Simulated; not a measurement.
# Angle-resolved view of the (100) face of fcc Cu (8-atom slab), part 2 of 3

Wanted: the bands by layer, the work function or ionisation potential, and valence spectra of the (100) face of fcc Cu (8-atom slab).

What experiments report for this system:
- Work function, clean Cu(100) surface: 4.65 eV (UPS (He I) secondary electron cut-off, normal emission; single crystal cleaned by Ar+ bombardment and annealing in UHV). “Self-assembly of the chiral donor-acceptor molecule DCzDCN on Cu(100)”, 2023, arxiv:2310.19534.
- Work function, bare Cu(100) surface: 4.73 eV (clean single crystal surface, literature value; cited literature value, quoted in passing; measurement method and temperature not given). Quoted in “Contrasting Mechanisms for Photodissociation of Methyl Halides Adsorbed on Thin Films of C6H6 and C6F6”, 2021, arxiv:2101.10381.

DFT, PBEsol, plane-wave PAW, default files, scalar-relativistic.

So far, work function, upper face (eV): step 2 (relaxing the atoms) 4.65.

### 3. Layer-resolved bands, DOS and potential

The main run: bands along the zone's path, each state's share in the top and middle regions, the DOS and the planar potential.

input.yaml

```yaml
crystal:
  lattice:
    - [2.556191014, 0.0, 0.0]
    - [-2.556191014, 2.556191014, 0.0]
    - [0.0, 0.0, 25.6525]
  atoms:
    - { symbol: Cu, position: [1.0, 1.0, 0.7371675946] }
    - { symbol: Cu, position: [1.0, 0.5, 0.6713058976] }
    - { symbol: Cu, position: [1.0, 1.0, 0.6030485258] }
    - { symbol: Cu, position: [1.0, 0.5, 0.535230484] }
    - { symbol: Cu, position: [1.0, 1.0, 0.464769516] }
    - { symbol: Cu, position: [1.0, 0.5, 0.3969514742] }
    - { symbol: Cu, position: [1.0, 1.0, 0.3286941024] }
    - { symbol: Cu, position: [1.0, 0.5, 0.2628324054] }
kpoints:
  mp_grid: { grid: [20, 20, 1] }
scf:
  occupations: { method: fermi_dirac, width: 0.05 }
  n_extra_bands: 8
hamiltonian:
  xc: pbesol
  pseudopotentials: { kind: paw }
output:
  forces: true
  write_potential: true
  volumetric_format: []
  efg: { contact_densities: true }
  dos:
    projected: true
    de: 0.05
    e_range: [-30, 12]
    method: { smearing: { sigma: 0.15, scheme: gaussian } }
  eigenstates:
    kpoints:
      - [0.5, 0.0, 0.0]
      - [0.45833333, 0.0, 0.0]
      - [0.41666667, 0.0, 0.0]
      - [0.375, 0.0, 0.0]
      - [0.33333333, 0.0, 0.0]
      - [0.29166667, 0.0, 0.0]
      # [... 29 more points ...]
      - [0.05555556, 0.05555556, 0.0]
      - [0.02777778, 0.02777778, 0.0]
    e_range: [-8.0, 4.0]
    unfold:
      supercell_matrix: [[1, 0, 0], [0, 1, 0], [0, 0, 1]]
      layers:
        axis: 3
        edges: [0.106902, 0.362823, 0.400009, 0.599991, 0.637177, 0.893098]
```

Command:

```console
> dft run input.yaml --threads 4 --pin off --max-ram 12288MiB --backend cpu --events-out ev --progress --plain --runs-dir out
```

Numbers of over 12 decimals in the logs are rounded to 6 here.

The program printed:

```text
[...]
Crystal: 8 atoms, lattice volume = 167.616 Å³
Basis set: ecut = 420 eV, 3289 PW (Γ), exchange–correlation on 36×50×360 points (8 copies of the dense FFT grid, shifted against one another)
Bands: 84, of which v1, the nominal top of the filled ones, is band 76 counted from 1 (75 counted from 0)
Symmetry: 16 space group operations
[...]
k-points: 66 of 400
[...]
SCF iter   1: F=—  HF=-52708.733456 eV  |F-HF|=—  |Δ(HF+E_count)|=         —  Δρ=1.65e-2  dr2=3.88e-1  ethr=1.77e-3  ⟨swp⟩=6.3  Hψ=21423  notcnv=0  defer=8
[...]
SCF iter  11: F=-52708.677324 eV  HF=-52708.677324 eV  |F-HF|=3.16e-8  |Δ(HF+E_count)|=   9.93e-8  Δρ=4.15e-6  dr2=2.30e-8  ethr=6.58e-11  ⟨swp⟩=10.5  Hψ=40356  notcnv=0
SCF 1 converged in 11 iterations: F = -52708.677324 eV  dr2 = 2.30e-8
[...]
NSCF: frozen V_eff on 37 k-points
[...]
SCF converged after 11 iterations
Free energy (F): -52708.677324 eV
[...]
Internal energy: -52708.657330 eV  (E = F + TS)
E sigma→0 (E₀):  -52708.667327 eV
Entropy (-TS):   -0.019994 eV (-2.499 meV/atom)
Fermi energy:    7.361074 eV
[...]
--- Forces (eV/Å), atoms counted from 1 ---
  atom   1  Cu    -0.00000000     0.00000000     0.00304798
  atom   2  Cu     0.00000000     0.00000000     0.00131873
  atom   3  Cu    -0.00000000     0.00000000     0.01301421
  atom   4  Cu     0.00000000     0.00000000    -0.26612768
  atom   5  Cu     0.00000000     0.00000000     0.26612768
  atom   6  Cu    -0.00000000    -0.00000000    -0.01301421
  atom   7  Cu     0.00000000     0.00000000    -0.00131873
  atom   8  Cu    -0.00000000     0.00000000    -0.00304798
  max |Σ_I F_I| component: 5.20e-18 eV/Å
--- PAW observables at the nuclei: V_zz in 10²¹ V/m², potentials from the cell's mean, atoms counted from 1 ---
  atom   1  Cu V_zz =    +2.207897   η = 0.0000   by run symmetry: allowed
            electrostatic potential = -3752.568331 V   contact ρ = 147256.916274 e/Å³
  atom   2  Cu V_zz =    -0.491662   η = 0.0000   by run symmetry: allowed
            electrostatic potential = -3752.166643 V   contact ρ = 147257.632665 e/Å³
  atom   3  Cu V_zz =    +0.159856   η = 0.0000   by run symmetry: allowed
            electrostatic potential = -3752.185868 V   contact ρ = 147257.284817 e/Å³
  atom   4  Cu V_zz =    -0.112878   η = 0.0000   by run symmetry: allowed
            electrostatic potential = -3752.197469 V   contact ρ = 147256.996088 e/Å³
  atom   5  Cu V_zz =    -0.112878   η = 0.0000   by run symmetry: allowed
            electrostatic potential = -3752.197469 V   contact ρ = 147256.996088 e/Å³
  atom   6  Cu V_zz =    +0.159856   η = 0.0000   by run symmetry: allowed
            electrostatic potential = -3752.185868 V   contact ρ = 147257.284817 e/Å³
  atom   7  Cu V_zz =    -0.491662   η = 0.0000   by run symmetry: allowed
            electrostatic potential = -3752.166643 V   contact ρ = 147257.632665 e/Å³
  atom   8  Cu V_zz =    +2.207897   η = 0.0000   by run symmetry: allowed
            electrostatic potential = -3752.568331 V   contact ρ = 147256.916274 e/Å³
--- Band table (eV; the first three rows and the last of 66) ---
  k-point 0: bands = [... 72 lower, 5.8375, 5.8375, 5.8858, 5.8867, 5.9090, 5.9090, 6.7359, 8.1629, ... 4 higher]
  k-point 1: bands = [... 72 lower, 5.8261, 5.8272, 5.8431, 5.8559, 5.8843, 5.9217, 6.8850, 8.2839, ... 4 higher]
  k-point 2: bands = [... 72 lower, 5.7118, 5.8141, 5.8181, 5.8989, 5.9239, 6.0754, 7.2286, 8.6086, ... 4 higher]
  k-point 65: bands = [... 72 lower, 8.9304, 8.9304, 9.8510, 9.8510, 11.1950, 11.1950, 12.6747, 12.6747, ... 4 higher]
```

Wall time 37 s (4 threads of Arm Neoverse V1, shared host); peak memory 1.1 GiB; 2.4 min of CPU time.

This step gave:

| Property | Result |
| --- | --- |
| free energy | -52708.6773 eV |
| energy at zero smearing | -52708.6673 eV |
| smearing term TS | 0.01999 eV |
| Fermi energy | 7.361 eV |
| zero of energy | Fermi level |
| share of occupied states in no projected shell | 0.0144 of the occupied states in the window |
| DOS at the Fermi level | 2.419 states/eV/cell |
| work function, upper face | 4.656 eV |
| work function, lower face | 4.656 eV |

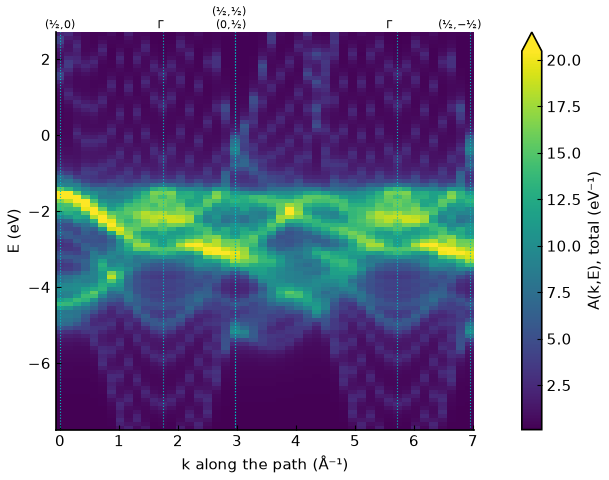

A(k,E), total over k along the path and E. Zero: Fermi level.

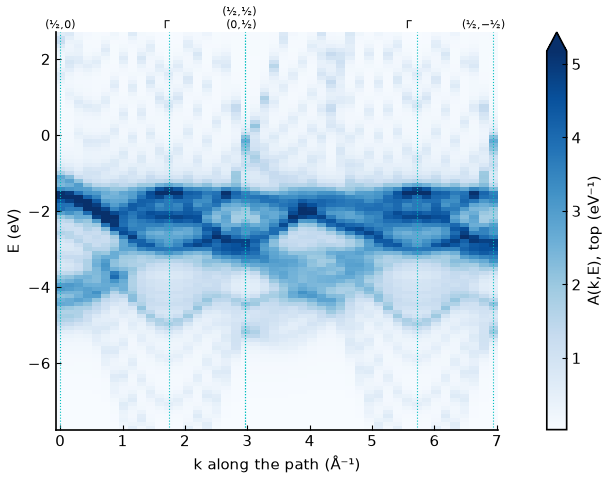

A(k,E), top over k along the path and E. Zero: Fermi level.

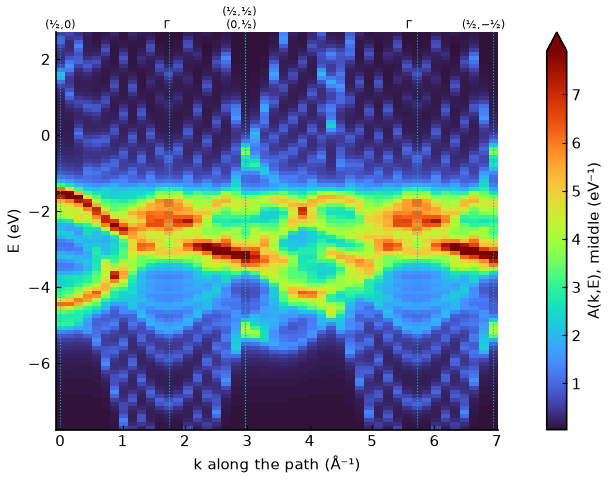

A(k,E), middle over k along the path and E. Zero: Fermi level.

Peaks of A(k,E) at the labelled points: for each region the eleven nearest the zero at most, each over 6 % of that point's highest, and the highest may be left out; weight and spread sum the levels within three half widths or 0.3 eV, so near peaks share levels. Peaks of the spectral function, the first 40 of 124 rows:

```
point  weight on  E (eV)  A (1/eV)  weight near the peak  rms spread of levels (eV)
(½,0)      total    -4.8     8.397                    10                      0.233
(½,0)      total   -4.46      13.7                    10                       0.23
(½,0)      total   -4.04     9.885                    10                      0.271
(½,0)      total   -3.18      5.76                     2                          0
(½,0)      total   -2.58     6.269                     4                      0.224
(½,0)      total    -1.9     14.56                    18                      0.217
(½,0)      total   -1.56      24.6                    18                      0.232
(½,0)      total    1.56     4.479                     2                          0
(½,0)      total    2.48     4.469                     2                          0
(½,0)        top    -4.8     1.835                 1.906                       0.23
(½,0)        top   -4.42     2.764                 2.188                      0.256
(½,0)        top   -3.98     3.151                 2.429                      0.225
(½,0)        top   -3.18     1.292                  0.42                          0
(½,0)        top   -2.58     1.656                 0.773                        0.2
(½,0)        top   -1.92     3.981                 4.188                      0.189
(½,0)        top   -1.58     5.903                 3.975                      0.167
(½,0)        top   -1.14     2.822                 2.441                      0.214
(½,0)        top    1.58     0.758                 0.324                          0
(½,0)        top    2.48     1.344                  0.61                          0
(½,0)     middle   -4.98     3.053                 1.396                      0.089
(½,0)     middle   -4.46     6.173                 4.018                      0.196
(½,0)     middle    -4.1     3.149                 4.592                      0.294
(½,0)     middle   -3.74     2.544                 1.734                      0.174
(½,0)     middle   -3.18     2.104                 0.741                          0
(½,0)     middle   -2.58     2.322                 1.854                      0.219
(½,0)     middle   -1.54     8.806                 5.421                      0.156
(½,0)     middle    1.56     2.235                 1.023                          0
(½,0)     middle    2.48     1.036                 0.442                          0
    Γ      total   -4.98     5.874                     4                      0.221
    Γ      total   -4.48     5.157                     3                      0.165
    Γ      total   -4.16     4.262                     4                       0.26
    Γ      total   -3.88     4.201                     3                      0.265
    Γ      total   -3.02     14.94                     9                      0.155
    Γ      total   -2.12     18.93                    18                      0.264
    Γ      total    -1.8     16.22                    18                      0.272
    Γ      total    -1.5     16.21                    11                      0.152
    Γ      total   -0.64     3.062                     1                          0
    Γ      total     0.8     2.419                     1                          0
    Γ      total     1.6     2.324                     1                          0
    Γ        top   -4.46     1.187                 0.704                      0.161
```

The DOS has structure finer than the step of the table below, so its rows give means over 1 eV, whole bins alone (the curve runs from -11.3 to 4.17 eV). Peaks (eV: height): total -1.7: 35.9; Cu 3d -1.7: 35.2; Cu 4s -6.7: 1.28, -5.0: 1.83, -0.3: 1.29, 0.6: 1.29; Cu 4p* 2.4: 1.24, 2.9: 1.40, 3.6: 1.47, 4.0: 1.34.

* holds the states left over by the projection beside any projected weight of its own. The DOS by E, zero at the Fermi level; means over each step; values in states/eV/cell:

```
E (eV)   total    Cu 3d   Cu 4s   Cu 4p*
   -10  0.0134        0  0.0133   5.2e-5
    -9   0.397  0.00222   0.392  0.00246
    -8   0.754   0.0222   0.724  0.00740
    -7    1.15    0.110    1.02   0.0155
    -6    1.90    0.537    1.33   0.0337
    -5    6.75     5.05    1.62   0.0875
    -4    16.0     15.2   0.596    0.235
    -3    24.0     23.1   0.555    0.349
    -2    29.7     29.0   0.535    0.159
    -1    5.96     4.82   0.939    0.196
     0    2.50    0.836    1.14    0.521
     1    2.32    0.435    1.02    0.857
     2    2.11    0.222   0.725     1.17
     3    1.82    0.124   0.551     1.15
```

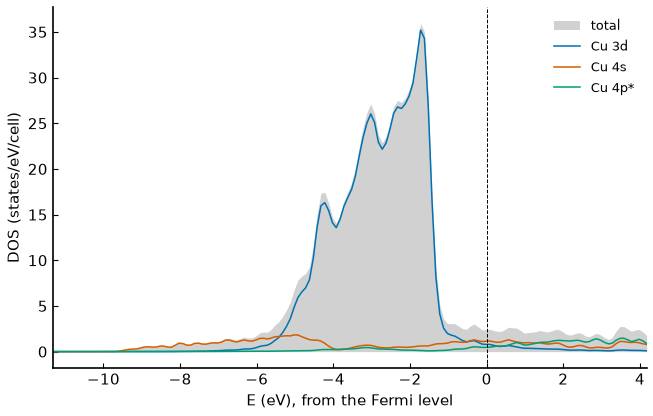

DOS, plotted against E.

Sums over each group's atoms; a table of it gives point samples, which can step over narrow peaks. Table of DOS of the group by E, zero at the Fermi level; 7 of 10 lines; values in states/eV:

```
E (eV)  other layers: Cu 3d  middle: Cu 3d  layer 1: Cu 3d  layer 2: Cu 3d  layer 3: Cu 3d  other layers: Cu 4s  middle: Cu 4s
   -10                    0              0               0               0               0               2.5e-5         3.5e-5
    -9               6.8e-4         3.6e-4          2.1e-4          2.7e-4          1.9e-4                0.147          0.119
    -8              0.00742        0.00698         0.00212         0.00289         0.00241                0.290          0.226
    -7               0.0374         0.0287         0.00880          0.0118          0.0168                0.378          0.266
    -6                0.166          0.128          0.0301          0.0570          0.0787                0.471          0.355
    -5                 1.74           1.50           0.218           0.741           0.780                0.653          0.452
    -4                 5.26           4.00            1.03            2.42            1.80                0.159         0.0702
    -3                 9.12           6.71            2.23            3.28            3.61                0.225          0.184
    -2                 11.1           6.55            4.87            2.97            3.26                0.210         0.0862
    -1                0.808          0.465           0.345           0.243           0.220                0.372          0.224
     0                0.293          0.197          0.0868           0.104           0.102                0.445          0.234
     1                0.142          0.102          0.0420          0.0501          0.0496                0.380          0.211
     2               0.0809         0.0580          0.0231          0.0283          0.0295                0.284          0.156
     3               0.0414         0.0294          0.0115          0.0144          0.0155                0.161          0.123
     4               0.0494         0.0221          0.0213          0.0151          0.0130                0.407          0.116
```

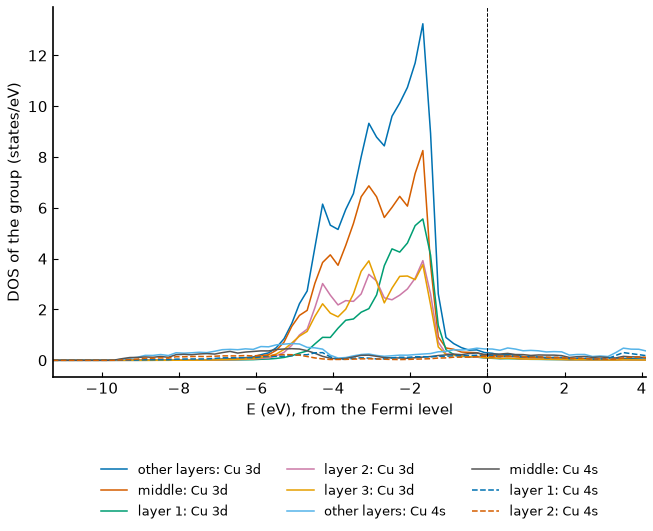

DOS of the group, plotted against E.

This run's widths, added to any smearing of the DOS itself: Gaussian 0.2 eV, Lorentzian 0.05 eV plus 0.03 an eV of depth. Intensity against binding energy, zero at the Fermi level; values in % of the maximum within 13 eV:

```
binding energy (eV)  21.2 eV  150 eV  400 eV  1486.7 eV  8047.8 eV
                  0     2.33    2.24    2.33       2.94       14.3
                  2     90.0    90.0    90.0       89.9       89.6
                  4     45.2    43.9    45.2       46.1       50.9
                  6     2.59    2.47    2.67       3.94       28.4
                  8    0.414   0.386   0.458       1.16       15.2
                 10    0.128   0.125   0.131      0.175       1.02
```

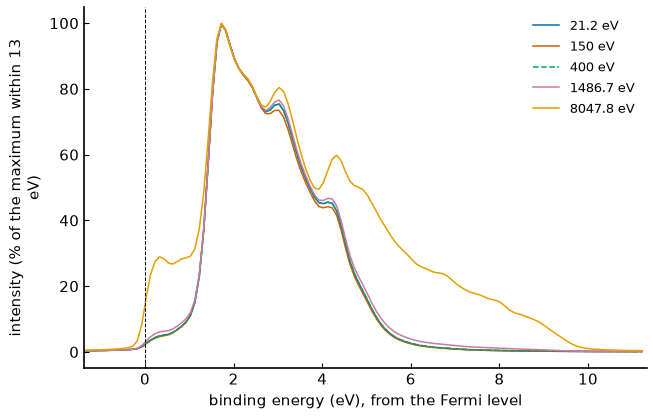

Intensity, plotted against binding energy.

Maxima picked by a test of local sharpness, so broad peaks and shoulders can be missing; peaks within 0.45 eV of a curve's cut are left out. Valence peaks, by row:

```
photon energy (eV)  binding energy (eV)  height (% of the maximum within 13 eV)  main shell  its share (%)
              21.2                 4.15                                   45.58       Cu 3d          99.71
              21.2                    3                                   75.54       Cu 3d           99.8
              21.2                 1.75                                     100       Cu 3d           99.9
               150                 4.15                                   44.24       Cu 3d          99.85
               150                    3                                   73.71       Cu 3d          99.92
               150                 1.75                                     100       Cu 3d          99.95
               400                 4.15                                   45.68       Cu 3d           99.7
               400                    3                                   75.63       Cu 3d          99.84
               400                 1.75                                     100       Cu 3d          99.89
              1487                 4.15                                   46.81       Cu 3d          98.08
              1487                    3                                   76.73       Cu 3d          98.97
              1487                 1.75                                     100       Cu 3d          99.28
              8048                  4.3                                   59.88       Cu 3d          65.12
              8048                 3.05                                   80.49       Cu 3d          83.08
              8048                 1.75                                     100       Cu 3d          87.42
              8048                 0.35                                   29.03       Cu 4s          83.59
```

The planar mean, electrostatic potential oscillates, so the rows of the table below give means over windows of 1.71 Å about each position, cut where the curve ends. Its maxima inside the range that stand out by 2 % of the span (Å: eV): 7.6: -3.21, 9.3: -2.57, 11.1: -2.81, 12.8: -1.75, 14.5: -2.81, 16.4: -2.57, 18.1: -3.21. Its minima: 6.7: -14.3, 8.4: -14.7, 10.1: -14.5, 12.0: -14.6, 13.7: -14.6, 15.5: -14.5, 17.2: -14.7, 19.0: -14.3.

From the Fermi level. Table of planar mean, electrostatic potential by z; means over each step:

```
z (Å)  planar mean, electrostatic potential (eV)
 0.85                                       4.66
 2.56                                       4.65
 4.28                                       4.53
 5.98                                      -3.77
 7.70                                      -9.52
 9.41                                      -9.01
11.12                                      -9.10
12.82                                      -8.39
14.54                                      -9.10
16.25                                      -9.01
17.96                                      -9.52
19.66                                      -3.79
21.38                                       4.53
23.09                                       4.65
24.79                                       4.66
```

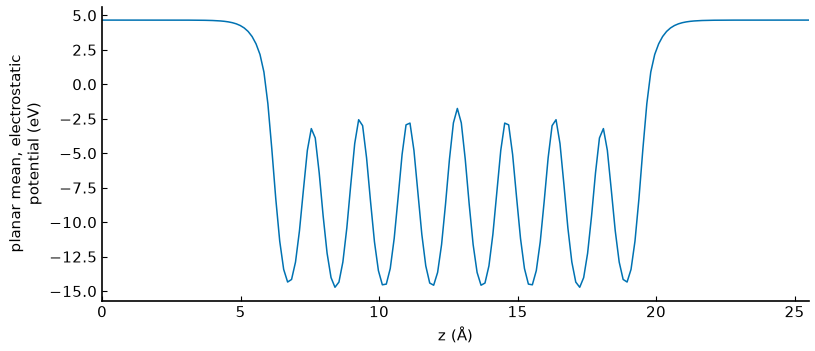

Planar mean, electrostatic potential, plotted against z.

Shapes are the site's partial DOS without matrix elements, which overweights lines from ligand s bands. The intensity, Cu L-alpha by emission energy less the core level's binding energy, zero at the Fermi level; read off at these points:

```
emission energy less the core level's binding energy (eV)  intensity, Cu L-alpha (% of the unpolarised maximum)
                                                    -11.0                                                 0.568
                                                    -10.5                                                 0.651
                                                    -10.0                                                 0.755
                                                     -9.5                                                 0.890
                                                     -9.0                                                  1.07
                                                     -8.5                                                  1.32
                                                     -8.0                                                  1.68
                                                     -7.5                                                  2.23
                                                     -7.0                                                  3.09
                                                     -6.5                                                  4.55
                                                     -6.0                                                  7.32
                                                     -5.5                                                  13.3
                                                     -5.0                                                  25.6
                                                     -4.5                                                  44.0
                                                     -4.0                                                  59.1
                                                     -3.5                                                  73.6
                                                     -3.0                                                  88.4
                                                     -2.5                                                  94.6
                                                     -2.0                                                  99.9
                                                     -1.5                                                  76.0
                                                     -1.0                                                  29.8
                                                     -0.5                                                  14.3
                                                      0.0                                                  7.87
                                                      0.5                                                  4.42
                                                      1.0                                                  2.99
```

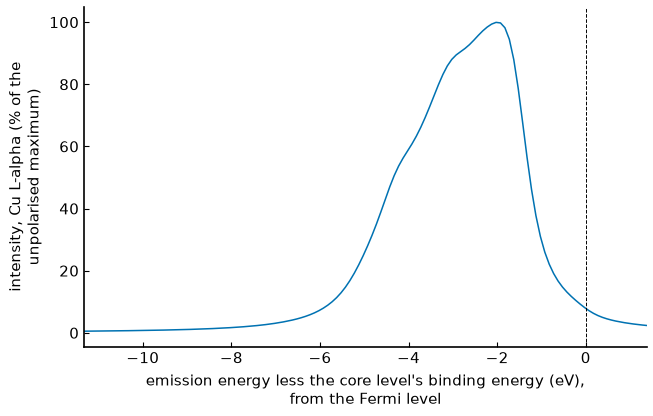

Intensity, Cu L-alpha against emission energy less the core level's binding energy.

(Part 2 of 3 ends here.)

[Logs are printed without paths, hosts, clocks, repeated set-up lines and the standing remarks that a program may print on its own settings, such as how far it seeks lower states.]

[Hosts, paths, dates, database ids (printed as entryN), source tags and the programs' standing remarks are cut or masked in the printed files.]

[Maps of the electrostatic potential energy from the program leave out the sawtooth potential of an applied field or a dipole correction, so their vacuum need not be flat; work functions include it.]
